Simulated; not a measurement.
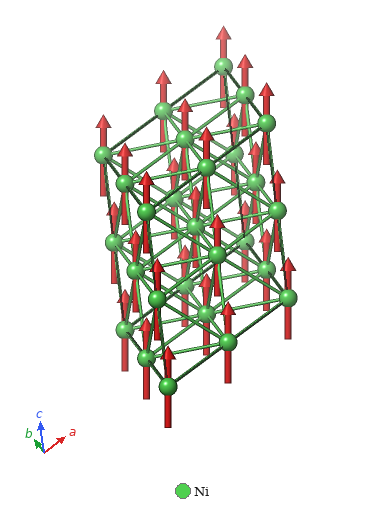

The structure above is drawn in ball-and-stick style and viewed slightly off an axis. One simulation cell is framed, with atoms on its boundary repeated. Arrows are the site magnetic moments above 0.25 μB; longer means larger, and red and blue are up and down (without spin-orbit coupling the axis itself is arbitrary).

This is the state reached for Ni. Computational set-up: unnamed code, DFT PBEsol, scalar-relativistic, plane waves, PAW, wavefunction cutoff 420 eV, k-points on a 16×16×16 grid, Gaussian smearing of 0.15 eV, collinear spins.

### What order do the moments form, and how large are they?

Ferromagnetic (within this cell). Site moments: 8 Ni +0.7 μB. The net spin moment of the whole cell is 5.0 μB, including what lies between the atoms and on sites without an arrow.

The cell started as a structure as deposited in the Crystallography Open Database. Earlier steps of the study, as a rule a relaxation of our own, may have changed the cell and positions, so they can lie some per cent off the listed ones. It was run through an electronic-structure code as a DFT input.

Cost: a run of the PBEsol single point behind this (8 atoms in its input) took 2.4 min of wall time on one thread of Intel Xeon Platinum 8488C (Sapphire Rapids), with a peak memory of 1.7 GiB. The host was shared, so the time is rough. The program was a development build.
